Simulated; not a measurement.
# CH₇Al₂B: inputs that go wrong

Aim: try 3 inputs for CH₇Al₂B as typed, read how each ends, and find what has to change.

The runs use an electronic-structure code, Gaussian basis; the settings change from run to run.

## 1. The relaxed structure

The geometry comes from an earlier relaxation with PBE0-D4 in a triple-zeta def2 set; it is a stationary point, not always the lowest conformer.

11 atoms, charge 0, spin multiplicity 1.

Atoms are counted from 1 here; the program's logs count them from 0.

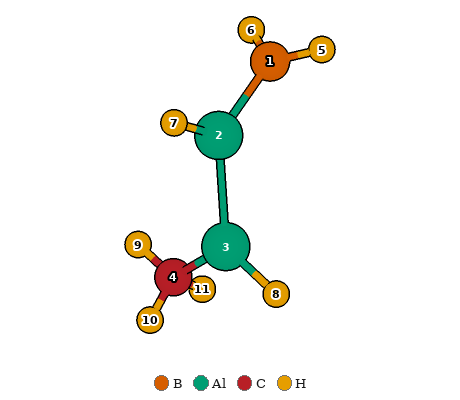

The geometry (boron orange, aluminium teal, carbon red, hydrogen amber); atoms are numbered from 1 in the order of the file.

## 2. Attempt 1

The input, in.yaml:

```yaml
crystal:
  periodic: [false, false, false]
  atoms:
    - {symbol: B, position_ang: [-1.824203, 2.357258, -0.145000]}
    - {symbol: Al, position_ang: [0.080813, 1.582881, -0.589215]}
    - {symbol: Al, position_ang: [0.524955, -0.979309, -0.680762]}
    - {symbol: C, position_ang: [1.048534, -2.059520, 0.870242]}
    - {symbol: H, position_ang: [-2.658876, 2.555598, -0.986010]}
    - {symbol: H, position_ang: [-2.191782, 2.568496, 0.979378]}
    - {symbol: H, position_ang: [1.286898, 2.597756, -0.875406]}
    - {symbol: H, position_ang: [0.347705, -1.766442, -2.063484]}
    - {symbol: H, position_ang: [1.204756, -1.487620, 1.786870]}
    - {symbol: H, position_ang: [1.968772, -2.612971, 0.652764]}
    - {symbol: H, position_ang: [-1.524203, 2.357258, -0.095000]}
basis:
  gaussian: {orbitals: def2-mTZVPP}
hamiltonian: {xc: {name: SPW92}}
```

On the command line:

```bash
$ dft run in.yaml --threads 2 --pin off --events-out ev --progress --plain --max-ram 4352MiB
```

Output:

```text
Functional definition: SPW92
  name "SPW92"
  cite "Dirac, Proc. Camb. Phil. Soc. 26, 376 (1930) doi:10.1017/S0305004100016108"
  cite "Slater, Phys. Rev. 81, 385 (1951) doi:10.1103/PhysRev.81.385"
  cite "Perdew & Wang, Phys. Rev. B 45, 13244 (1992) doi:10.1103/PhysRevB.45.13244"
  exchange = slater_x
  correlation = pw_c
1226 factors; their error is unknown
mean field evaluation 1: about -14804.5874 eV, gradient 1.3e2 eV
mean field evaluation 2: about -14467.8263 eV, gradient 2.3e2 eV
mean field evaluation 4: about -14841.4908 eV, gradient 6.0e1 eV
mean field evaluation 8: about -14855.2271 eV, gradient 2.7e1 eV
mean field evaluation 16: about -14859.0416 eV, gradient 1.5e-1 eV
mean field evaluation 32: about -14857.9060 eV, gradient 8.0e-1 eV
mean field -14859.01300705 eV, -546.0586562084 hartree, gradient 4.7e-6 eV, S^2 0.000000; 1 other end points of the search recorded, 0 dependent functions left out
reference -14859.01306279 eV, -546.0586582568 hartree; 22, 22 occupied and 95, 95 virtual orbitals, 1226 factors
Total energy: -14859.01306279 eV, -546.0586582568 hartree
```

It took 1.3 s on 2 threads of Arm Neoverse V1, shared host; peak memory 0.45 GiB.

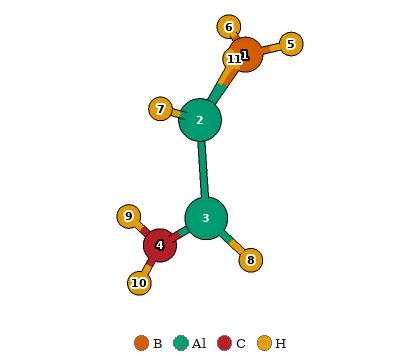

The geometry of this input.

What is wrong: The run converged, but a converged run isn't a right one. One atom was put on top of another. The shortest distance is 0.30 Å (B1–H11), against 1.09 Å in the relaxed molecule. Its energy is no property of the relaxed molecule. Cure: restore the atom's position.

## 3. Attempt 2

The input, in.yaml:

```yaml
crystal:
  periodic: [false, false, false]
  atoms:
    - {symbol: B, position_ang: [-4.013247, 5.185968, -0.319000]}
    - {symbol: Al, position_ang: [0.177788, 3.482338, -1.296272]}
    - {symbol: Al, position_ang: [1.154900, -2.154481, -1.497676]}
    - {symbol: C, position_ang: [2.306774, -4.530944, 1.914533]}
    - {symbol: H, position_ang: [-5.849527, 5.622316, -2.169221]}
    - {symbol: H, position_ang: [-4.821920, 5.650692, 2.154632]}
    - {symbol: H, position_ang: [2.831175, 5.715062, -1.925893]}
    - {symbol: H, position_ang: [0.764951, -3.886173, -4.539664]}
    - {symbol: H, position_ang: [2.650464, -3.272764, 3.931114]}
    - {symbol: H, position_ang: [4.331299, -5.748537, 1.436080]}
    - {symbol: H, position_ang: [0.611220, -6.188876, 2.356687]}
basis:
  gaussian: {orbitals: cc-pVTZ-DK}
magnetization: {spin_polarized: true, initial_magnetization: 2}
hamiltonian: {xc: {name: CAM-B3LYP}}
accuracy: high
```

Launched as before.

Output:

```text
Functional definition: CAM-B3LYP
  name "CAM-B3LYP"
  cite "Yanai, Tew & Handy, Chem. Phys. Lett. 393, 51 (2004) doi:10.1016/j.cplett.2004.06.011"
  cite "Iikura, Tsuneda, Yanai & Hirao, J. Chem. Phys. 115, 3540 (2001) doi:10.1063/1.1383587"
  cite "Becke, Phys. Rev. A 38, 3098 (1988) doi:10.1103/PhysRevA.38.3098"
  cite "Lee, Yang & Parr, Phys. Rev. B 37, 785 (1988) doi:10.1103/PhysRevB.37.785"
  cite "Vosko, Wilk & Nusair, Can. J. Phys. 58, 1200 (1980) doi:10.1139/p80-159"
  parameter alpha = 0.19
  parameter beta = 0.46
  parameter omega = 0.33/bohr
  parameter ac = 0.81
  # Exact exchange under (alpha + beta erf(omega r))/r, Becke's under what is left of 1/r.
  exchange = (1 - alpha - beta)*b88_x + beta*b88_x_sr(omega) + alpha*exact_x + beta*exact_x_lr(omega)
  correlation = (1 - ac)*vwn5_c + ac*lyp_c
3316 factors; integrals over basis functions are off by at most 7.9e-8 eV
1027 factors; integrals over basis functions are off by at most 2.0e-9 eV
mean field evaluation 1: about -15003.5853 eV, gradient 1.6e1 eV
mean field evaluation 2: about -14930.8270 eV, gradient 7.9e1 eV
mean field evaluation 4: about -15007.9166 eV, gradient 1.1e1 eV
mean field evaluation 8: about -15010.3629 eV, gradient 2.0e0 eV
mean field evaluation 16: about -15011.1512 eV, gradient 6.7e0 eV
mean field evaluation 32: about -14996.5911 eV, gradient 3.3e1 eV
mean field evaluation 64: about -15012.0732 eV, gradient 2.1e0 eV
Error: SIGTERM received: run cancelled behind 94 evaluations of the mean field
```

Run time: 91 s. Hardware: 2 threads of Arm Neoverse V1, shared host.

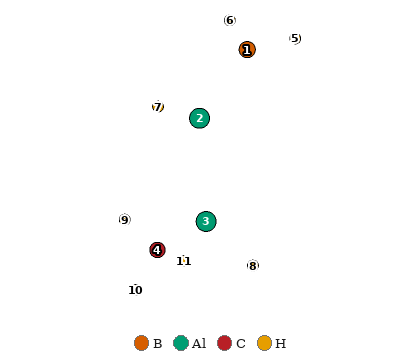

The geometry of this input.

Diagnosis: Time ran out. The geometry is stretched to more than twice its size. The shortest distance is 2.40 Å (C4–H9), against 1.09 Å in the relaxed molecule. It also asks for charge 0 and multiplicity 3, another species or state than the molecule above. Cure: use the relaxed coordinates, and set charge and spin to those of the species named.

## 4. Attempt 3

The input, in.yaml:

```yaml
crystal:
  periodic: [false, false, false]
  atoms:
    - {symbol: B, position_ang: [-1.824203, 2.357258, -0.145000]}
    - {symbol: Al, position_ang: [0.080813, 1.582881, -0.589215]}
    - {symbol: Al, position_ang: [0.524955, -0.979309, -0.680762]}
    - {symbol: C, position_ang: [1.048534, -2.059520, 0.870242]}
    - {symbol: H, position_ang: [-2.658876, 2.555598, -0.986010]}
    - {symbol: H, position_ang: [-2.191782, 2.568496, 0.979378]}
    - {symbol: H, position_ang: [1.286898, 2.597756, -0.875406]}
    - {symbol: H, position_ang: [0.347705, -1.766442, -2.063484]}
    - {symbol: H, position_ang: [1.204756, -1.487620, 1.786870]}
    - {symbol: H, position_ang: [1.968772, -2.612971, 0.652764]}
    - {symbol: H, position_ang: [0.277827, -2.813125, 1.071221]}
basis:
  gaussian: {orbitals: 6-31G, final_grid: {core_spheres: 1, valence_spheres: 1, degree: 5}}
total_charge: 1
magnetization: {spin_polarized: true, initial_magnetization: 1}
hamiltonian: {xc: {name: PBE}}
output: {forces: true}
```

Same command.

Output:

```text
Functional definition: PBE
  name "PBE"
  cite "Perdew, Burke & Ernzerhof, Phys. Rev. Lett. 77, 3865 (1996) doi:10.1103/PhysRevLett.77.3865"
  parent pbe
  parameter kappa = 0.804
  parameter beta = 0.06672455060314922
  exchange = pbe_x(kappa = kappa, mu = beta*pi^2/3)
  correlation = pbe_c(beta = beta)
753 factors; integrals over basis functions are off by at most 2.4e-4 eV
mean field evaluation 1: about -14984.7307 eV, gradient 5.1e1 eV
mean field evaluation 2: about -14895.8232 eV, gradient 9.5e1 eV
mean field evaluation 4: about -14967.8459 eV, gradient 5.4e1 eV
mean field evaluation 8: about -14998.9737 eV, gradient 2.1e-1 eV
mean field evaluation 16: about -14970.3985 eV, gradient 4.6e-1 eV
mean field evaluation 32: about -14969.1301 eV, gradient 2.5e0 eV
mean field -14970.40239701 eV, -550.1521407870 hartree, gradient 8.6e-5 eV, S^2 0.757077; 2 other end points of the search recorded, 0 dependent functions left out
the calculation of the forces begins
reference -14970.40252866 eV, -550.1521456250 hartree; 22, 21 occupied and 36, 37 virtual orbitals, 753 factors
Total energy: -14970.40252866 eV, -550.1521456250 hartree
Atom 0 at    -1.824203     2.357258    -0.145000 Å, force    -2.543826     0.188277     1.126814 eV/Å
Atom 1 at     0.080813     1.582881    -0.589215 Å, force     0.152178     2.222641     0.738409 eV/Å
Atom 2 at     0.524955    -0.979309    -0.680762 Å, force    -0.235508    -4.500362     1.181775 eV/Å
Atom 3 at     1.048534    -2.059520     0.870242 Å, force     0.595914     1.918309     0.425664 eV/Å
Atom 4 at    -2.658876     2.555598    -0.986010 Å, force     1.668794    -0.729233     0.454171 eV/Å
Atom 5 at    -2.191782     2.568496     0.979378 Å, force     0.723305     0.256070    -1.292829 eV/Å
Atom 6 at     1.286898     2.597756    -0.875406 Å, force     0.113439     0.330267    -0.396303 eV/Å
Atom 7 at     0.347705    -1.766442    -2.063484 Å, force     0.358302     0.359478    -0.568411 eV/Å
Atom 8 at     1.204756    -1.487620     1.786870 Å, force     0.149958    -1.276451    -1.752588 eV/Å
Atom 9 at     1.968772    -2.612971     0.652764 Å, force    -1.200899     0.659825     0.591044 eV/Å
Atom 10 at     0.277827    -2.813125     1.071221 Å, force     0.218344     0.571180    -0.507748 eV/Å
Dipole moment:    -0.227974     0.151680     0.143736 e Å
```

It took 1.2 s on 2 threads of Arm Neoverse V1, shared host; peak memory 0.45 GiB.

What is wrong: It ended without an error, which proves nothing about the input. The integration grid is far too coarse. It also asks for charge 1 and multiplicity 2, another species or state than the molecule above. Its energy carries the error of the grid. To mend it, drop final_grid and take the default grid, and set charge and spin to those of the species named.

## 5. Summary

```tsv
attempt	level	ended	cause	time
1	SPW92/def2-mTZVPP	converged	one atom was put on top of another	1.3 s
2	CAM-B3LYP/cc-pVTZ-DK	timeout	the geometry is stretched to more than twice its size	91 s
3	PBE/6-31G	converged	the integration grid is far too coarse	1.2 s
```

In words: 2 converged, 1 timeout. The dangerous case is the input that converges on a wrong geometry, charge, spin, basis or grid: often only a look at the input shows it.
